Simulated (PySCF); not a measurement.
# H2O2 (hydrogen peroxide): QCISD(T)/STO-3G

What is the energy change on altering one bond length of H2O2 (hydrogen peroxide) at QCISD(T)/STO-3G? 

Program for the calculation: PySCF 2.14.0.

9 further runs of the same task are left out: 9 set aside as unsound or not needed.

**What is known from experiment.**

Hydrogen peroxide is a twisted chain in which a single O–O bond joins two hydroxyl groups turned out of a common plane. In the gas the O–O bond is 1.4518 ± 0.0006 Å long and the O–H bond 0.962 ± 0.001 Å, with an H–O–O angle of 100.0 ± 0.1° and a dihedral angle of 113.7 ± 0.2° [2]. These are equilibrium parameters, fitted to the rotational constants of HOOH, HOOD and DOOD after coupled-cluster corrections for vibration [2]. They can be compared directly with a computed minimum, though they are not wholly independent of theory.

The measured rotational constants describe the vibrating molecule. For the ground state of HOOH, A, B and C are 301730.35, 26168.41 and 25158.11 MHz, and for DOOD 165084.51, 23328.73 and 22018.50 MHz, all quoted from earlier work [2]. Vibrational averaging places them below the constants of the static equilibrium structure, so a calculation at the minimum should give larger ones.

The two hydroxyl groups can also tunnel through the trans barrier between mirror-image forms, which splits the ground state. In HOOD, studied by submillimetre and far-infrared spectroscopy in a flowing gas of mixed isotopologues at room temperature, the splitting is 173461.54 ± 0.02 MHz [2], or roughly 6 cm⁻¹. The fit includes interaction between the two sublevels and gives each its own constants: A, B and C are 212836.71, 24848.38 and 23397.99 MHz in the lower, and 212665.34, 24812.97 and 23447.92 MHz in the upper, with fit uncertainties below 0.1 MHz [2]. A static calculation has no such splitting; it appears only when the torsional motion is solved on the potential. It also depends strongly on isotope, and in HOOH is roughly twice as large.

The infrared bands belong to H₂O₂ in ices and are doubtful as frequencies of the free molecule. After electron-irradiated water ice had been warmed to 170 K and most of the water had sublimed, the residue showed the asymmetric bend at 1389 cm⁻¹, the symmetric bend at 1454 cm⁻¹ and their combination at 2848 cm⁻¹ [3]. In the crystalline water ice at 12 K the combination band lay at 2851 ± 2 cm⁻¹ and was about 45 cm⁻¹ wide [3]. Hydrogen bonding stiffens the bends, the asymmetric one most, and so puts them well above their gas-phase positions. H₂¹⁸O₂, formed at 10 K in an ice grown from acetylene, ¹⁸O₂ and hydrogen atoms, absorbed at 832 and 1384 cm⁻¹ in reflection–absorption spectra [1]; the lower band is probably the O–O stretch.

Sources

[1] "Formation of complex molecules in translucent clouds: Acetaldehyde, vinyl alcohol, ketene, and ethanol via nonenergetic processing of C2H2 ice" (2020, arXiv:2002.06971)
[2] "Accidental Interaction in the Torsional Spectrum of Singly Deuterated Hydrogen Peroxide HOOD" (2021, arXiv:2105.09186)
[3] "Formation of Hydrogen, Oxygen, and Hydrogen Peroxide in Electron Irradiated Crystalline Water Ice" (2005, arXiv:astro-ph/0511548)

This is context; the session makes no direct comparison.

## (1) The structure to begin with

H2O2 has 4 atoms, charge 0, and is taken as a singlet. SMILES: `OO`. The coordinates come from a PBE0-D4/def2-TZVP relaxation.

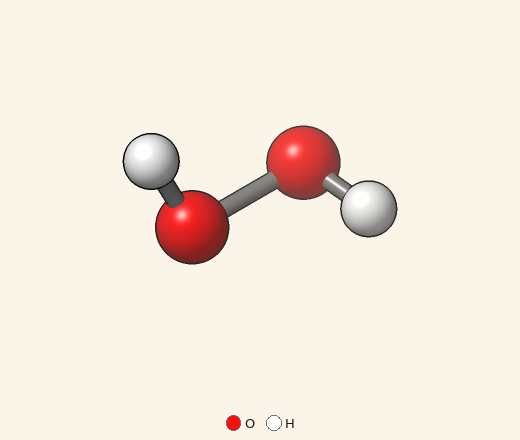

Viewed from a chosen angle; oxygen red, hydrogen white.

## (2) A single-point energy at QCISD(T)/STO-3G

input.py

```python
# OO
from pyscf import gto, cc

mol = gto.M(
    atom='''
O     -0.486800    -0.581100     0.030600
O      0.048300     0.728400     0.206900
H      0.186400    -1.117000     0.467400
H      0.252100     0.969800    -0.704900
''',
    max_memory=1860,
    basis='sto-3g',
    spin=0,
    charge=0,
    verbose=4,
)

calc0 = mol.RHF()
calc0.conv_tol = 1e-10
calc0.kernel()
if not calc0.converged:
    calc0 = calc0.newton().run(calc0.mo_coeff, calc0.mo_occ)

mycc = cc.QCISD(calc0, frozen=2)
mycc.kernel()
e_t = mycc.qcisd_t()
energy = mycc.e_tot + e_t
print('E(%s) = %.9f' % ('QCISD(T)', energy))
```

On the command line:

```console
$ OMP_NUM_THREADS=1 python input.py
```

What it wrote:

```text
PySCF version 2.14.0

[INPUT] num. atoms = 4
[INPUT] num. electrons = 18
[INPUT] charge = 0
[INPUT] spin (= nelec alpha-beta = 2S) = 0
[INPUT] symmetry False subgroup None
[INPUT] Mole.unit = angstrom
[INPUT] Symbol           X                Y                Z      unit          X                Y                Z       unit  Magmom
[INPUT]  1 O     -0.486800000000  -0.581100000000   0.030600000000 AA   -0.919918677438  -1.098119850985   0.057825619412 Bohr   0.0
[INPUT]  2 O      0.048300000000   0.728400000000   0.206900000000 AA    0.091273771816   1.376476509133   0.390984335173 Bohr   0.0
[INPUT]  3 H      0.186400000000  -1.117000000000   0.467400000000 AA    0.352244949619  -2.110824081139   0.883257990622 Bohr   0.0
[INPUT]  4 H      0.252100000000   0.969800000000  -0.704900000000 AA    0.476399956003   1.832656395603  -1.332067945206 Bohr   0.0

nuclear repulsion = 37.2831187913281
number of shells = 8
number of NR pGTOs = 36
number of NR cGTOs = 12
basis = sto-3g
ecp = {}

******** <class 'pyscf.scf.hf.RHF'> ********
method = RHF
initial guess = minao
damping factor = 0
level_shift factor = 0
DIIS = <class 'pyscf.scf.diis.CDIIS'>
diis_start_cycle = 1
diis_space = 8
diis_damp = 0
SCF conv_tol = 1e-10
SCF conv_tol_grad = None
SCF max_cycles = 50
direct_scf = True
direct_scf_tol = 1e-13
Set gradient conv threshold to 1e-05
Initial guess from minao.
init E= -148.68514393493
  HOMO = -0.298990407989592  LUMO = 0.128739623208676  gap/eV = 11.63913
cycle= 1 E= -148.731127004828  delta_E= -0.046  |g|= 0.257  |ddm|= 2.43
  HOMO = -0.308003259676282  LUMO = 0.545567582430329  gap/eV = 23.22685
cycle= 2 E= -148.759686276381  delta_E= -0.0286  |g|= 0.042  |ddm|= 0.412
  HOMO = -0.365220554312764  LUMO = 0.483053100212072  gap/eV = 23.08270
cycle= 3 E= -148.760511986862  delta_E= -0.000826  |g|= 0.00752  |ddm|= 0.0738
  HOMO = -0.364553907262241  LUMO = 0.483515564326829  gap/eV = 23.07715
cycle= 4 E= -148.760539360397  delta_E= -2.74e-05  |g|= 0.00106  |ddm|= 0.0133
  HOMO = -0.364365966968049  LUMO = 0.483664816243952  gap/eV = 23.07609
cycle= 5 E= -148.760540450613  delta_E= -1.09e-06  |g|= 0.000371  |ddm|= 0.00294
  HOMO = -0.364389802314508  LUMO = 0.483612864970946  gap/eV = 23.07533
cycle= 6 E= -148.760540615319  delta_E= -1.65e-07  |g|= 8.41e-05  |ddm|= 0.00156
  HOMO = -0.364384408288131  LUMO = 0.483621840275316  gap/eV = 23.07543
cycle= 7 E= -148.76054062411  delta_E= -8.79e-09  |g|= 1.24e-05  |ddm|= 0.00036
  HOMO = -0.364385590999197  LUMO = 0.483620604509593  gap/eV = 23.07542
cycle= 8 E= -148.760540624266  delta_E= -1.55e-10  |g|= 1.36e-06  |ddm|= 4.94e-05
  HOMO = -0.36438571165209  LUMO = 0.483620459975506  gap/eV = 23.07542
cycle= 9 E= -148.760540624267  delta_E= -1.22e-12  |g|= 2.48e-07  |ddm|= 3.85e-06
  HOMO = -0.364385725328044  LUMO = 0.483620433863505  gap/eV = 23.07542
Extra cycle  E= -148.760540624267  delta_E= -2.56e-13  |g|= 8.75e-08  |ddm|= 4.55e-07
converged SCF energy = -148.760540624267

******** <class 'pyscf.cc.qcisd.QCISD'> ********
QCISD nocc = 7, nmo = 10
frozen orbitals 2
max_cycle = 50
direct = 0
conv_tol = 1e-07
conv_tol_normt = 1e-05
diis_space = 6
diis_start_cycle = 0
diis_start_energy_diff = 1e+09
Init t2, MP2 energy = -148.836545058581  E_corr(MP2) -0.0760044343138342
Init E_corr(QCISD) = -0.0760044343138377
cycle = 1  E_corr(QCISD) = -0.0944429851487571  dE = -0.0184385508  norm(t1,t2) = 0.0416907
cycle = 2  E_corr(QCISD) = -0.100257791866016  dE = -0.00581480672  norm(t1,t2) = 0.0167536
cycle = 3  E_corr(QCISD) = -0.104199305215213  dE = -0.00394151335  norm(t1,t2) = 0.00783641
cycle = 4  E_corr(QCISD) = -0.104255331954381  dE = -5.60267392e-05  norm(t1,t2) = 0.00148688
cycle = 5  E_corr(QCISD) = -0.104235197558137  dE = 2.01343962e-05  norm(t1,t2) = 0.000332846
cycle = 6  E_corr(QCISD) = -0.104235998064406  dE = -8.00506268e-07  norm(t1,t2) = 0.000112896
cycle = 7  E_corr(QCISD) = -0.104235235290997  dE = 7.62773408e-07  norm(t1,t2) = 4.52345e-05
cycle = 8  E_corr(QCISD) = -0.104235783072333  dE = -5.47781336e-07  norm(t1,t2) = 1.88185e-05
cycle = 9  E_corr(QCISD) = -0.104235731580451  dE = 5.14918825e-08  norm(t1,t2) = 7.10121e-06
QCISD converged
E(QCISD) = -148.8647763558477  E_corr = -0.1042357315804505
QCISD(T) correction = -0.000461097418359891
E(QCISD(T)) = -148.865237453
```

Wall time 0.82 s (1 thread of Arm Neoverse V1, shared host); peak memory 0.12 GiB.

## (3) The distorted shape at the same level

job.py

```python
from pyscf import gto, scf, cc

molecule = gto.Mole()
molecule.atom = [
    ('O', (-0.621459, -0.473905, -0.056772)),
    ('O', (-0.086359, 0.835595, 0.119528)),
    ('H', (0.186400, -1.117000, 0.467400)),
    ('H', (0.117441, 1.076995, -0.792272)),
]
molecule.verbose = 3
molecule.max_memory = 1860
molecule.basis = 'sto-3g'
molecule.charge = 0
molecule.build()

mf = scf.RHF(molecule)
mf.conv_tol = 1e-10
mf.kernel()
if not mf.converged:
    mf = mf.newton().run(mf.mo_coeff, mf.mo_occ)

mycc = cc.QCISD(mf, frozen=2)
mycc.kernel()
e_t = mycc.qcisd_t()
e_tot = mycc.e_tot + e_t
print('E(%s) = %.9f' % ('QCISD(T)', e_tot))
```

On the command line:

```console
$ OMP_NUM_THREADS=1 python job.py
```

What it wrote:

```text
converged SCF energy = -148.741994020572
E(QCISD) = -148.8622723246008  E_corr = -0.1202783040286157
QCISD(T) correction = -0.000621359499093163
E(QCISD(T)) = -148.862893684
```

Run time: 0.74 s. Hardware: 1 thread of Arm Neoverse V1, shared host; peak memory 0.1 GiB.

## (4) Results

At QCISD(T)/STO-3G, 2 core orbitals frozen:

```
                                                         quantity          value
                                        first shape: total energy  -148.86524 Eh
                first shape: dipole moment (Hartree–Fock density)         1.57 D
                 first shape: HOMO energy (Hartree–Fock orbitals)       -9.92 eV
                 first shape: LUMO energy (Hartree–Fock orbitals)       13.16 eV
               first shape: HOMO–LUMO gap (Hartree–Fock orbitals)       23.08 eV
         first shape: correlation energy (2 core orbitals frozen)     -104.7 mEh
                                      first shape: (T) correction      -0.46 mEh
                                       first shape: T1 diagnostic          0.007
                                    distorted shape: total energy  -148.86289 Eh
            distorted shape: dipole moment (Hartree–Fock density)         1.49 D
             distorted shape: HOMO energy (Hartree–Fock orbitals)       -9.77 eV
             distorted shape: LUMO energy (Hartree–Fock orbitals)       11.98 eV
           distorted shape: HOMO–LUMO gap (Hartree–Fock orbitals)       21.75 eV
     distorted shape: correlation energy (2 core orbitals frozen)     -120.9 mEh
                                  distorted shape: (T) correction      -0.62 mEh
                                   distorted shape: T1 diagnostic          0.010
energy change with the O1–H3 bond stretched from 0.965 to 1.158 Å       0.064 eV
```

**Reading.** With the O1–H3 bond stretched from 0.965 to 1.158 Å the energy rises by 0.06 eV (6.2 kJ/mol). The first shape isn't relaxed at this level, so the change isn't measured from a minimum. The minimal basis adds a large error of its own. The triples (first shape) make up 0.4 % of the correlation energy. The triples (distorted shape) make up 0.5 % of the correlation energy.
